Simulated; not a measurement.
Run report: Ti18Si, single-point calculation (part 1 of 2)

The run: single-point calculation of Ti18Si (slab, 19 atoms in the cell). Method and program: DFT PBE+D3(BJ), scalar-relativistic, plane waves, PAW, PAW set soft_1, no spin polarisation.

The structure derives from a Materials Project entry. Figures and captions count atoms from 1; the log counts them from 0 in places.

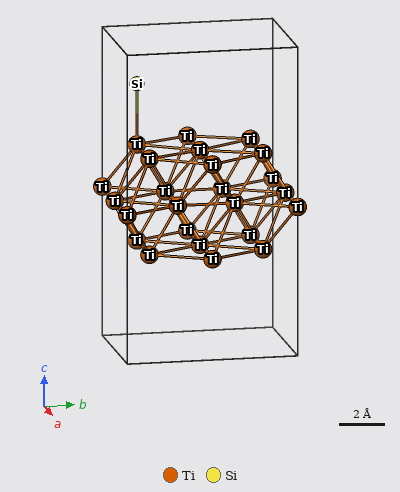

*The structure as given in the input (ball-and-stick view of the cell of the calculation, with the vacuum cut short, seen slightly off an axis).*

Input
```yaml
crystal:
  lattice:
    - [5.5706966049, 0.0, 0.0]
    - [0.0, 7.7847098564, 0.0]
    - [0.0, 0.0, 21.5200068025]
  atoms:
    - { symbol: Ti, position: [0.0, 0.5, 0.1858735472] }
    - { symbol: Ti, position: [0.5, 0.5, 0.1858735472] }
    - { symbol: Ti, position: [0.25, 0.1666666667, 0.1858735472] }
    - { symbol: Ti, position: [0.75, 0.1666666667, 0.1858735472] }
    - { symbol: Ti, position: [0.25, 0.8333333333, 0.1858735472] }
    - { symbol: Ti, position: [0.75, 0.8333333333, 0.1858735472] }
    - { symbol: Ti, position: [0.0, 0.0, 0.288768419] }
    - { symbol: Ti, position: [0.5, 0.0, 0.288768419] }
    - { symbol: Ti, position: [0.25, 0.6672597319, 0.2880966778] }
    - { symbol: Ti, position: [0.75, 0.6672597319, 0.2880966778] }
    - { symbol: Ti, position: [0.25, 0.3327402681, 0.2880966778] }
    - { symbol: Ti, position: [0.75, 0.3327402681, 0.2880966778] }
    - { symbol: Ti, position: [0.0, 0.5, 0.3885221775] }
    - { symbol: Ti, position: [0.5, 0.5, 0.3885221775] }
    - { symbol: Ti, position: [0.25, 0.1667007587, 0.3912641329] }
    - { symbol: Ti, position: [0.75, 0.1667007587, 0.3912641329] }
    - { symbol: Ti, position: [0.25, 0.8332992413, 0.3912641329] }
    - { symbol: Ti, position: [0.75, 0.8332992413, 0.3912641329] }
    - { symbol: Si, position: [0.25, 0.1667007587, 0.521375616] }
basis:
  ecutwfc: 420
kpoints:
  mp_grid: { grid: [5, 4, 1] }
hamiltonian:
  xc: pbe
  pseudopotentials: { kind: paw, paw: { folder: soft_1 } }
  dispersion: d3bj
scf:
  occupations: { method: gaussian, width: 0.1 }
output:
  forces: true
  eigenvalues: true
  write_density: true
  write_potential: true
  elf: true
  volumetric_format: npy
efield:
  axis: 3
  dipole_correction: true
  ramp_width: 0.04
```

Hardware: 4 threads of Arm Neoverse V1, 24 GiB of memory available, shared host.

Run as:
```bash
dft run input.yaml --threads 4 --pin off --max-ram 12288MiB --backend cpu --events-out ev --progress --plain --runs-dir out
```

Output
```
Engine: dft, aarch64-unknown-linux-gnu
Pseudopotentials: kind: paw
Pseudopotential: Ti, paw, valence charge 12, recommended cutoff 420 eV (normal), [file]
Pseudopotential: Si, paw, valence charge 4, recommended cutoff 420 eV (normal), [file]
Functional definition: PBE
  parameter kappa = 0.804
  parameter beta = 0.06672455060314922
  exchange = pbe_x(kappa = kappa, mu = beta*pi^2/3)
  correlation = pbe_c(beta = beta)
Crystal: 19 atoms, lattice volume = 933.242 Å³
Basis set: ecut = 420 eV, 18203 PW (Γ), exchange–correlation on 80×108×288 points (8 copies of the dense FFT grid, shifted against one another)
Bands: 132, of which v1, the nominal top of the filled ones, is band 110 counted from 1 (109 counted from 0)
Symmetry: 2 space group operations
Space group: Pm (ITA 6), of the structure as read, at distance tolerance 9.8e-5 Å
k-points: 9 of 20 (time reversal used)
Non-local potential: Ti, projectors of the file, l = 0: 3, l = 1: 2, l = 2: 3, l = 3: 1
Non-local potential: Si, projectors of the file, l = 0: 2, l = 1: 2, l = 2: 1
PAW form: soft (Blöchl's): semilocal exchange-correlation on the pseudo side does not see the compensation charge
PAW one-centre angular grid: Ti, 590 points (default); XC on 64 Gauss nodes
PAW one-centre angular grid: Si, 110 points (default); XC on 64 Gauss nodes
Initial density: superposition of atomic densities (neutral atoms: chi_scale 0, normalization atom)
Initial wavefunctions: pseudopotential atomic-orbital guess
Functional: x = pbe(κ = 0.804, μ = 0.2195149727645171), c = pbe(β = 0.06672455060314922)
SCF iter   1: F=—  HF=-45648.036808 eV  |F-HF|=—  |Δ(HF+E_count)|=         —  Δρ=5.85e-2  dr2=3.24e2  ethr=3.10e-3  p=-0.000 e·Å  D=-1.58e-8 V/Å  ΔV_dip=0.00 eV  dr2_dipole=7.24e0  V_vac-E_F(+/−)=8.15/8.15 eV  ⟨swp⟩=11.0  Hψ=5847  notcnv=0
efield: sawtooth ramp at fractional position 0.8336 (placed from the atoms, in the widest stretch of the axis that holds none; the zero of the levels goes with the place), width 0.0400; the density the first Hamiltonian is built on has a dipole p = -0.000 e·Å; the dipole correction subtracts the counter field D = -1.58e-8 V/Å, which shifts the + side's vacuum level by +0.00 eV against the − side's; the planar-averaged density in the ramp window peaks in size at 3.9e-7 e/Å³
preconditioner: auto → LDOS  [metal: Δε(μ)=0.011 eV  Ē_g=2.793 eV  σ=0.100 eV  W_gap=0.06  n_scr=148 (ndim 8)  ℏωp=10.6 eV  f_vac=0.544  D(μ)=30.42/eV (n_scr^D=218)  β→1.0]
SCF iter   2: F=—  HF=-45649.713912 eV  |F-HF|=—  |Δ(HF+E_count)|=    1.68e0  Δρ=5.31e-2  dr2=5.02e2  ethr=3.10e-3  p=0.860 e·Å  D=1.67e-1 V/Å  ΔV_dip=-3.59 eV  dr2_dipole=1.78e2  V_vac-E_F(+/−)=-0.97/2.62 eV  ⟨swp⟩=20.7  Hψ=11797  notcnv=0  defer=61
SCF iter   3: F=—  HF=-45626.388449 eV  |F-HF|=—  |Δ(HF+E_count)|=    2.33e1  Δρ=2.00e-2  dr2=2.63e1  ethr=3.10e-3  p=0.449 e·Å  D=8.71e-2 V/Å  ΔV_dip=-1.87 eV  dr2_dipole=6.25e0  V_vac-E_F(+/−)=3.04/4.90 eV  ⟨swp⟩=10.9  Hψ=4367  notcnv=0  defer=82
SCF iter   4: F=—  HF=-45626.451109 eV  |F-HF|=—  |Δ(HF+E_count)|=   6.27e-2  Δρ=8.43e-3  dr2=8.06e0  ethr=3.10e-3  p=1.614 e·Å  D=3.13e-1 V/Å  ΔV_dip=-6.73 eV  dr2_dipole=1.17e1  V_vac-E_F(+/−)=-1.78/4.91 eV  ⟨swp⟩=7.6  Hψ=2400  notcnv=0  defer=78
SCF iter   5: F=—  HF=-45625.577236 eV  |F-HF|=—  |Δ(HF+E_count)|=   8.74e-1  Δρ=5.40e-3  dr2=1.23e0  ethr=3.10e-3  p=1.126 e·Å  D=2.18e-1 V/Å  ΔV_dip=-4.70 eV  dr2_dipole=1.34e0  V_vac-E_F(+/−)=0.38/5.03 eV  ⟨swp⟩=12.4  Hψ=4493  notcnv=0  defer=53
SCF iter   6: F=—  HF=-45625.420067 eV  |F-HF|=—  |Δ(HF+E_count)|=   1.57e-1  Δρ=2.17e-3  dr2=4.00e-1  ethr=5.60e-4  p=0.945 e·Å  D=1.83e-1 V/Å  ΔV_dip=-3.94 eV  dr2_dipole=7.90e-1  V_vac-E_F(+/−)=0.96/4.85 eV  ⟨swp⟩=3.7  Hψ=2035  notcnv=0  defer=56
SCF iter   7: F=—  HF=-45625.271033 eV  |F-HF|=—  |Δ(HF+E_count)|=   1.49e-1  Δρ=1.17e-3  dr2=1.82e-1  ethr=1.82e-4  p=0.677 e·Å  D=1.31e-1 V/Å  ΔV_dip=-2.82 eV  dr2_dipole=3.15e-1  V_vac-E_F(+/−)=1.88/4.65 eV  ⟨swp⟩=2.3  Hψ=1552  notcnv=0  defer=55
SCF iter   8: F=—  HF=-45625.164236 eV  |F-HF|=—  |Δ(HF+E_count)|=   1.07e-1  Δρ=1.08e-3  dr2=9.78e-2  ethr=8.29e-5  p=0.409 e·Å  D=7.93e-2 V/Å  ΔV_dip=-1.71 eV  dr2_dipole=8.30e-2  V_vac-E_F(+/−)=2.85/4.53 eV  ⟨swp⟩=2.4  Hψ=1561  notcnv=0  defer=55
SCF iter   9: F=—  HF=-45625.103661 eV  |F-HF|=—  |Δ(HF+E_count)|=   6.06e-2  Δρ=6.05e-4  dr2=3.14e-2  ethr=4.45e-5  p=0.179 e·Å  D=3.48e-2 V/Å  ΔV_dip=-0.75 eV  dr2_dipole=4.72e-2  V_vac-E_F(+/−)=3.76/4.50 eV  ⟨swp⟩=2.4  Hψ=1537  notcnv=0  defer=54
SCF iter  10: F=—  HF=-45625.084028 eV  |F-HF|=—  |Δ(HF+E_count)|=   1.96e-2  Δρ=3.03e-4  dr2=5.51e-3  ethr=1.43e-5  p=0.022 e·Å  D=4.36e-3 V/Å  ΔV_dip=-0.09 eV  dr2_dipole=5.83e-3  V_vac-E_F(+/−)=4.36/4.45 eV  ⟨swp⟩=2.3  Hψ=1492  notcnv=0  defer=54
SCF iter  11: F=—  HF=-45625.083526 eV  |F-HF|=—  |Δ(HF+E_count)|=   5.02e-4  Δρ=2.08e-4  dr2=2.30e-3  ethr=2.50e-6  p=-0.001 e·Å  D=-1.87e-4 V/Å  ΔV_dip=0.00 eV  dr2_dipole=1.64e-3  V_vac-E_F(+/−)=4.46/4.45 eV  ⟨swp⟩=2.8  Hψ=1535  notcnv=0  defer=54
SCF iter  12: F=—  HF=-45625.083159 eV  |F-HF|=—  |Δ(HF+E_count)|=   3.67e-4  Δρ=8.70e-5  dr2=1.31e-3  ethr=1.05e-6  p=-0.011 e·Å  D=-2.05e-3 V/Å  ΔV_dip=0.04 eV  dr2_dipole=1.42e-3  V_vac-E_F(+/−)=4.50/4.46 eV  ⟨swp⟩=2.0  Hψ=1482  notcnv=0  defer=54
SCF iter  13: F=—  HF=-45625.082365 eV  |F-HF|=—  |Δ(HF+E_count)|=   7.94e-4  Δρ=4.48e-5  dr2=8.71e-5  ethr=5.95e-7  p=-0.063 e·Å  D=-1.21e-2 V/Å  ΔV_dip=0.26 eV  dr2_dipole=4.95e-6  V_vac-E_F(+/−)=4.72/4.46 eV  ⟨swp⟩=2.9  Hψ=1540  notcnv=0  defer=54
SCF iter  14: F=—  HF=-45625.082198 eV  |F-HF|=—  |Δ(HF+E_count)|=   1.68e-4  Δρ=2.36e-5  dr2=1.75e-5  ethr=3.96e-8  p=-0.063 e·Å  D=-1.23e-2 V/Å  ΔV_dip=0.26 eV  dr2_dipole=1.81e-8  V_vac-E_F(+/−)=4.72/4.46 eV  ⟨swp⟩=3.6  Hψ=1760  notcnv=0  defer=56
SCF iter  15: F=—  HF=-45625.082202 eV  |F-HF|=—  |Δ(HF+E_count)|=   4.11e-6  Δρ=1.38e-5  dr2=3.06e-6  ethr=7.96e-9  p=-0.063 e·Å  D=-1.22e-2 V/Å  ΔV_dip=0.26 eV  dr2_dipole=1.74e-8  V_vac-E_F(+/−)=4.73/4.47 eV  ⟨swp⟩=2.4  Hψ=1545  notcnv=0  defer=56
SCF iter  16: F=—  HF=-45625.082203 eV  |F-HF|=—  |Δ(HF+E_count)|=   1.02e-6  Δρ=6.98e-6  dr2=1.12e-6  ethr=1.39e-9  p=-0.062 e·Å  D=-1.21e-2 V/Å  ΔV_dip=0.26 eV  dr2_dipole=4.53e-8  V_vac-E_F(+/−)=4.73/4.47 eV  ⟨swp⟩=3.2  Hψ=1587  notcnv=0  defer=56
SCF iter  17: F=—  HF=-45625.082203 eV  |F-HF|=—  |Δ(HF+E_count)|=   5.50e-7  Δρ=2.02e-6  dr2=1.03e-7  ethr=5.08e-10  p=-0.062 e·Å  D=-1.21e-2 V/Å  ΔV_dip=0.26 eV  dr2_dipole=1.00e-8  V_vac-E_F(+/−)=4.73/4.47 eV  ⟨swp⟩=2.0  Hψ=1501  notcnv=0  defer=56
SCF iter  18: F=-45625.082203 eV  HF=-45625.082203 eV  |F-HF|=1.86e-8  |Δ(HF+E_count)|=   1.67e-7  Δρ=1.37e-6  dr2=3.49e-8  ethr=4.55e-11  p=-0.062 e·Å  D=-1.21e-2 V/Å  ΔV_dip=0.26 eV  dr2_dipole=1.06e-9  V_vac-E_F(+/−)=4.73/4.47 eV  ⟨swp⟩=38.4  Hψ=13194  notcnv=0
SCF 1 converged in 18 iterations: F = -45625.082203 eV  dr2 = 3.49e-8
  Residual-converged pass: ⟨swp⟩=1.1  Hψ=1227  notcnv=0  max |occ|·‖R‖ = 6.9e-9 eV (tolerance 1.0e-8 eV)  dr2=3.49e-8  dr2_onsite=1.82e-9  max |Δocc| = 2.5e-11
  greatest PAW one-centre occupation: 0.999 electrons in one spin orbital (limit 2), on the Ti atom at site 7 (counted from 0), in its partial waves of l = 0
```

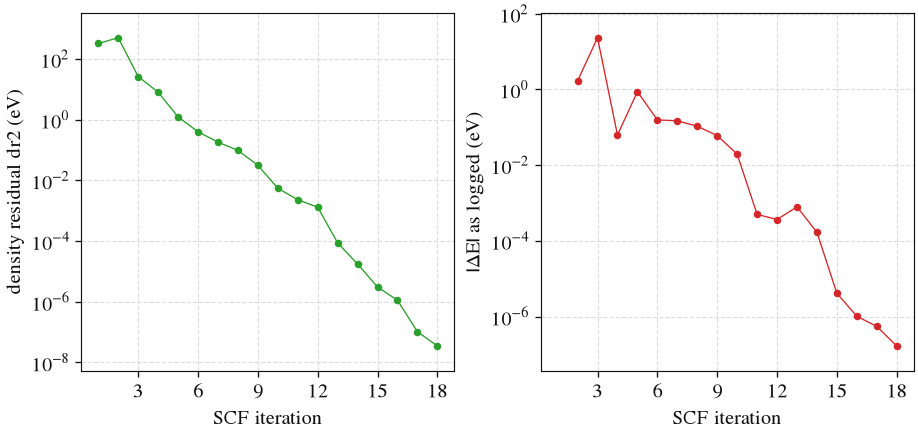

*Convergence of the self-consistent field: density residual dr2 and size of the energy change against the SCF iteration.*

The residual falls almost steadily, with no more than small rises.

```
WARN: The output density's exchange-correlation potential varies sharply where the density is thin. Do not read a vacuum level from v_tot or v_xc, or from such a field of the output density. On a cell that repeats whose density bears no net charge and no dipole along the vacuum's axis use v_es (v_loc + v_h of the components); under efield.dipole_correction with no amplitude use v_es + v_field, which holds any external_charges[].barrier, or the levels of the report's work_function block, which leave it out; under a non-zero efield.amplitude the vacuum is tilted and has no level; on a cell that repeats and bears such a dipole with no correction it is tilted too, and efield.dipole_correction with no amplitude gives each side of its ramp a level where efield: is served; in a cell that repeats whose density bears a net charge (total_charge, or a fill off its count) it is curved and has none; of a slab under crystal.periodic whose density bears no net charge use v_es, which has a level on each side, short of where the two are joined; of another it falls or rises all the way out and has none; of a slab beside external_charges read slab_vacuum_level instead, which it has where they leave it neutral. The grid or the basis barely resolves most such structure, and the values can differ between equally converged runs; as a rule a tighter scf.convergence.dr2_threshold does not remove it. Where the density itself ripples (under the LDA too) a higher basis.ecutwfc lessens it. The files hold the spikes' plane waves up to the density's cutoff. Files: v_tot_of_output_density and the like, and their columns of v_z.tsv (output.write_potential); v_xc_of_output_density and the like, and their columns of v_comp_z.tsv (output.write_potential_components). Measured: with its Gaussian average of σ = 0.25 Å subtracted twice, the exchange-correlation potential is over 0.1 eV at 161 of the grid points where the equally averaged density (valence and model cores) is under 1e-3 e/Å³, and 0.346 eV at the most among them, at an averaged density of 9.2e-4 e/Å³. The input density's (outcome.potential() and, of a run that writes arrays, v_tot and v_xc) is over 0.1 eV, so measured, at 127 points of its own thin density, 0.346 eV at the most. See output.write_potential in the manual, Limitations
SCF converged after 18 iterations
Free energy (F): -45625.082203 eV
Harris-Foulkes:  -45625.082203 eV  (|F-HF|=1.86e-8)
Internal energy: -45624.933020 eV  (E = F + TS)
E sigma→0 (E₀):  -45625.007612 eV
Entropy (-TS):   -0.149183 eV (-7.852 meV/atom)
Fermi energy:    1.708137 eV
Dipole field:    D = -0.012105 V/Å  (p = -0.062431 e·Å, saw-weighted, corrected)
Work function:   Φ+ = 4.7268 eV   Φ− = 4.4663 eV
Levels:          The Fermi level and band energies are counted from a zero that moves with the ramp; work functions are not
--- Per-component energies (eV) ---
  E_band       = -5331.059240
  E_kinetic    = 5109.684411
  E_local      = -188080.874061  (includes V_loc(G=0)·N_el)
  E_nonlocal   = 1123.304672
  E_hartree    = 91159.777173
  E_xc         = -2138.488497
  E_vxc        = -2653.755846  (∫ρ·V_xc dr)
  E_paw        = -19278.082433  (= ΣΔE_a)
  E_vpaw       = -3145.472769  (= ΣTr[D̂ρ^β])
  E_aug_tail   = -0.001393  (compensation charges beyond the density's cutoff)
  E_efield     = 0.000378  (sawtooth field / dipole correction)
  E_vefield    = -3.506840  (∫n·V_field dr)
  E_ewald      = 66487.769039
  E_disp       = -8.022310  (pairwise vdW)
  E_smearing   = -0.149183  (= −TS)
  E_closure    = -0.000000  (closes the sum)
  Σ components = -45625.082203   (vs F -45625.082203, Δ=0.00e0)
```

Run time: the PBE+D3(BJ) single point behind this (19 atoms in its input) needed 1.7 min of wall time on 4 threads of Arm Neoverse V1. The machine was shared, and the program was a development build.
